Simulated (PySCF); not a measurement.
**B3LYP/6-31G(d) (spherical functions) run of KBr (SMILES [K][Br])**

What is the energy change on altering one bond length of KBr at B3LYP/6-31G* (spherical functions)? Input form: a Python script.

Program for the calculation: PySCF 2.14.0.

4 further runs of the same task are left out: 4 set aside as unsound or not needed. Runs told in other sessions of the task aren't counted.

**1. The molecule**

KBr: 2 atoms, total charge 0, spin state singlet. As SMILES, `[K][Br]`. The shape is that of a PBE0-D4/def2-TZVP optimisation.

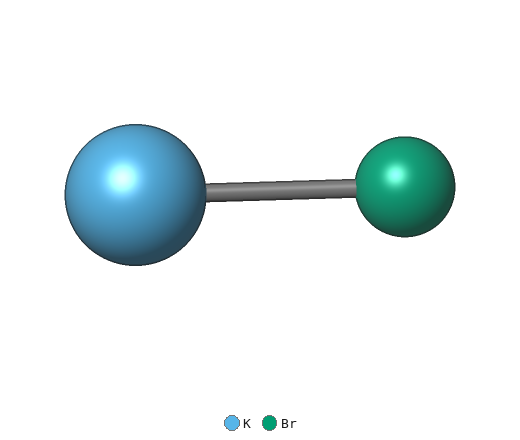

Viewed from a chosen angle; potassium blue, bromine teal.

**2. A single-point energy at B3LYP/6-31G(d) (spherical functions)**

calc.py

```python
from pyscf import gto, dft

system = gto.M(
    atom=[
    ('K', (1.227000, -0.459700, 0.613400)),
    ('Br', (-1.197500, 0.399500, -0.609300)),
],
    basis='6-31g*',
    verbose=4,
    max_memory=1860,
)

ks = dft.RKS(system)
ks.xc = 'b3lyp'
ks.conv_tol = 1e-10
ks.grids.level = 5
ks.kernel()
if not ks.converged:
    ks = ks.newton().run(ks.mo_coeff, ks.mo_occ)

energy = ks.e_tot
print('E(%s) = %.9f' % ('B3LYP', energy))
```

Run with:

```
OMP_NUM_THREADS=1 python calc.py
```

The log of the run:

```text
PySCF version 2.14.0

[INPUT] num. atoms = 2
[INPUT] num. electrons = 54
[INPUT] charge = 0
[INPUT] spin (= nelec alpha-beta = 2S) = 0
[INPUT] symmetry False subgroup None
[INPUT] Mole.unit = angstrom
[INPUT] Symbol           X                Y                Z      unit          X                Y                Z       unit  Magmom
[INPUT]  1 K      1.227000000000  -0.459700000000   0.613400000000 AA    2.318693954841  -0.868707099463   1.159158004808 Bohr   0.0
[INPUT]  2 Br    -1.197500000000   0.399500000000  -0.609300000000 AA   -2.262947034167   0.754945586764  -1.151410127697 Bohr   0.0

nuclear repulsion = 123.558984086034
number of shells = 22
number of NR pGTOs = 170
number of NR cGTOs = 54
basis = 6-31g*
ecp = {}

******** <class 'pyscf.dft.rks.RKS'> ********
method = RKS
initial guess = minao
damping factor = 0
level_shift factor = 0
DIIS = <class 'pyscf.scf.diis.CDIIS'>
diis_start_cycle = 1
diis_space = 8
diis_damp = 0
SCF conv_tol = 1e-10
SCF conv_tol_grad = None
SCF max_cycles = 50
direct_scf = True
direct_scf_tol = 1e-13
XC library pyscf.dft.libxc version 7.0.0
    S. Lehtola, C. Steigemann, M. J.T. Oliveira, and M. A.L. Marques.,  SoftwareX 7, 1–5 (2018)
XC functionals = b3lyp
    P. J. Stephens, F. J. Devlin, C. F. Chabalowski, and M. J. Frisch.,  J. Phys. Chem. 98, 11623 (1994)
radial grids:
    Treutler-Ahlrichs [JCP 102, 346 (1995); DOI:10.1063/1.469408] (M4) radial grids

becke partition: Becke, JCP 88, 2547 (1988); DOI:10.1063/1.454033
pruning grids: <function nwchem_prune>
grids dens level: 5
symmetrized grids: False
atomic radii adjust function: <function treutler_atomic_radii_adjust>
small_rho_cutoff = 0
Set gradient conv threshold to 1e-05
Initial guess from minao.
tot grids = 87888
init E= -3172.67809501236
  HOMO = -0.343608175270622  LUMO = -0.0792764754666235  gap/eV = 7.19283
cycle= 1 E= -3173.81407911971  delta_E= -1.14  |g|= 0.286  |ddm|= 0.962
  HOMO = -0.113773994885551  LUMO = -0.065415238210444  gap/eV = 1.31591
cycle= 2 E= -3173.78803317027  delta_E= 0.026  |g|= 0.425  |ddm|= 1.47
  HOMO = -0.194550828430717  LUMO = -0.0671876102870792  gap/eV = 3.46573
cycle= 3 E= -3173.85429320727  delta_E= -0.0663  |g|= 0.0442  |ddm|= 0.781
  HOMO = -0.198099450153875  LUMO = -0.0673727094074383  gap/eV = 3.55726
cycle= 4 E= -3173.85442289783  delta_E= -0.00013  |g|= 0.00483  |ddm|= 0.0303
  HOMO = -0.196181976264361  LUMO = -0.0670446860106875  gap/eV = 3.51400
cycle= 5 E= -3173.85443223053  delta_E= -9.33e-06  |g|= 0.000517  |ddm|= 0.0112
  HOMO = -0.196269732929469  LUMO = -0.0670098809870598  gap/eV = 3.51734
cycle= 6 E= -3173.85443231018  delta_E= -7.97e-08  |g|= 0.000182  |ddm|= 0.000862
  HOMO = -0.19628667790613  LUMO = -0.0669891148187398  gap/eV = 3.51837
cycle= 7 E= -3173.85443232172  delta_E= -1.15e-08  |g|= 1.54e-05  |ddm|= 0.000306
  HOMO = -0.196283827255462  LUMO = -0.0669871467044931  gap/eV = 3.51834
cycle= 8 E= -3173.85443232186  delta_E= -1.36e-10  |g|= 1.23e-06  |ddm|= 4.08e-05
  HOMO = -0.196283193283408  LUMO = -0.0669867031919678  gap/eV = 3.51834
cycle= 9 E= -3173.85443232186  delta_E= -8.19e-12  |g|= 1.04e-07  |ddm|= 6.16e-06
  HOMO = -0.196283183366953  LUMO = -0.066986703602316  gap/eV = 3.51834
Extra cycle  E= -3173.85443232186  delta_E= 4.55e-12  |g|= 8.06e-08  |ddm|= 3.01e-07
converged SCF energy = -3173.85443232186
E(B3LYP) = -3173.854432322
```

Wall time 4.5 s (1 thread of Arm Neoverse V1, shared host); peak memory 0.27 GiB.

**3. The distorted shape at the same level**

input.py

```python
from pyscf import gto, dft

molecule = gto.Mole()
molecule.atom = [
    ('K', (1.590706, -0.588591, 0.796821)),
    ('Br', (-1.197500, 0.399500, -0.609300)),
]
molecule.max_memory = 1860
molecule.verbose = 4
molecule.basis = '6-31g*'
molecule.build()

ks = dft.RKS(molecule, xc='b3lyp')
ks.conv_tol = 1e-10
ks.grids.level = 5
ks.kernel()
if not ks.converged:
    ks = ks.newton().run(ks.mo_coeff, ks.mo_occ)

e_tot = ks.e_tot
print('E = %.10f Eh' % e_tot)
```

Run with:

```
OMP_NUM_THREADS=1 python input.py
```

The log of the run:

```text
PySCF version 2.14.0

[INPUT] num. atoms = 2
[INPUT] num. electrons = 54
[INPUT] charge = 0
[INPUT] spin (= nelec alpha-beta = 2S) = 0
[INPUT] symmetry False subgroup None
[INPUT] Mole.unit = angstrom
[INPUT] Symbol           X                Y                Z      unit          X                Y                Z       unit  Magmom
[INPUT]  1 K      1.590706000000  -0.588591000000   0.796821000000 AA    3.005998684702  -1.112275789384   1.505773460302 Bohr   0.0
[INPUT]  2 Br    -1.197500000000   0.399500000000  -0.609300000000 AA   -2.262947034167   0.754945586764  -1.151410127697 Bohr   0.0

nuclear repulsion = 107.441394982924
number of shells = 22
number of NR pGTOs = 170
number of NR cGTOs = 54
basis = 6-31g*
ecp = {}

******** <class 'pyscf.dft.rks.RKS'> ********
method = RKS
initial guess = minao
damping factor = 0
level_shift factor = 0
DIIS = <class 'pyscf.scf.diis.CDIIS'>
diis_start_cycle = 1
diis_space = 8
diis_damp = 0
SCF conv_tol = 1e-10
SCF conv_tol_grad = None
SCF max_cycles = 50
direct_scf = True
direct_scf_tol = 1e-13
XC library pyscf.dft.libxc version 7.0.0
    S. Lehtola, C. Steigemann, M. J.T. Oliveira, and M. A.L. Marques.,  SoftwareX 7, 1–5 (2018)
XC functionals = b3lyp
    P. J. Stephens, F. J. Devlin, C. F. Chabalowski, and M. J. Frisch.,  J. Phys. Chem. 98, 11623 (1994)
radial grids:
    Treutler-Ahlrichs [JCP 102, 346 (1995); DOI:10.1063/1.469408] (M4) radial grids

becke partition: Becke, JCP 88, 2547 (1988); DOI:10.1063/1.454033
pruning grids: <function nwchem_prune>
grids dens level: 5
symmetrized grids: False
atomic radii adjust function: <function treutler_atomic_radii_adjust>
small_rho_cutoff = 0
Set gradient conv threshold to 1e-05
Initial guess from minao.
tot grids = 87888
init E= -3172.6351023509
  HOMO = -0.335021429089816  LUMO = -0.0817643540800628  gap/eV = 6.89148
cycle= 1 E= -3173.80465168357  delta_E= -1.17  |g|= 0.286  |ddm|= 0.885
  HOMO = -0.0944095034088885  LUMO = -0.0746278721587004  gap/eV = 0.53829
cycle= 2 E= -3173.72201568806  delta_E= 0.0826  |g|= 0.544  |ddm|= 1.73
  HOMO = -0.18416821969223  LUMO = -0.0758697269810282  gap/eV = 2.94695
cycle= 3 E= -3173.84721505833  delta_E= -0.125  |g|= 0.0378  |ddm|= 1.07
  HOMO = -0.183154525262151  LUMO = -0.0771824669277024  gap/eV = 2.88365
cycle= 4 E= -3173.84734313425  delta_E= -0.000128  |g|= 0.00693  |ddm|= 0.0407
  HOMO = -0.18064421210227  LUMO = -0.0770135050386624  gap/eV = 2.81994
cycle= 5 E= -3173.84735863213  delta_E= -1.55e-05  |g|= 0.00114  |ddm|= 0.0167
  HOMO = -0.181095713221991  LUMO = -0.0769190251946474  gap/eV = 2.83479
cycle= 6 E= -3173.84735912768  delta_E= -4.96e-07  |g|= 0.000284  |ddm|= 0.00221
  HOMO = -0.181147534797168  LUMO = -0.0768915227539066  gap/eV = 2.83695
cycle= 7 E= -3173.84735915698  delta_E= -2.93e-08  |g|= 3.84e-05  |ddm|= 0.000525
  HOMO = -0.181149226877648  LUMO = -0.0768883932116964  gap/eV = 2.83708
cycle= 8 E= -3173.84735915747  delta_E= -4.9e-10  |g|= 1.13e-06  |ddm|= 7.61e-05
  HOMO = -0.181149043754479  LUMO = -0.0768873429341683  gap/eV = 2.83711
cycle= 9 E= -3173.84735915747  delta_E= -1.82e-12  |g|= 2.37e-07  |ddm|= 1.14e-05
  HOMO = -0.181148857896589  LUMO = -0.0768873036148481  gap/eV = 2.83710
Extra cycle  E= -3173.84735915747  delta_E=    0  |g|= 2.35e-07  |ddm|= 9.47e-07
converged SCF energy = -3173.84735915747
E = -3173.8473591575 Eh
```

Run time: 4.5 s. Hardware: 1 thread of Arm Neoverse V1, shared host; peak memory 0.28 GiB.

**4. Results**

Level: B3LYP/6-31G* (spherical functions).

| quantity | value |
| --- | --- |
| first shape: total energy | -3173.85443 Eh |
| first shape: dipole moment | 10.94 D |
| first shape: HOMO energy | -5.34 eV |
| first shape: LUMO energy | -1.82 eV |
| first shape: HOMO–LUMO gap | 3.52 eV |
| distorted shape: total energy | -3173.84736 Eh |
| distorted shape: dipole moment | 12.78 D |
| distorted shape: HOMO energy | -4.93 eV |
| distorted shape: LUMO energy | -2.09 eV |
| distorted shape: HOMO–LUMO gap | 2.84 eV |
| energy change with the K1–Br2 bond stretched from 2.848 to 3.275 Å | 0.192 eV |

**Reading.** With the K1–Br2 bond stretched from 2.848 to 3.275 Å the energy rises by 0.19 eV (18.6 kJ/mol). The first shape isn't relaxed at this level, so the change isn't measured from a minimum.
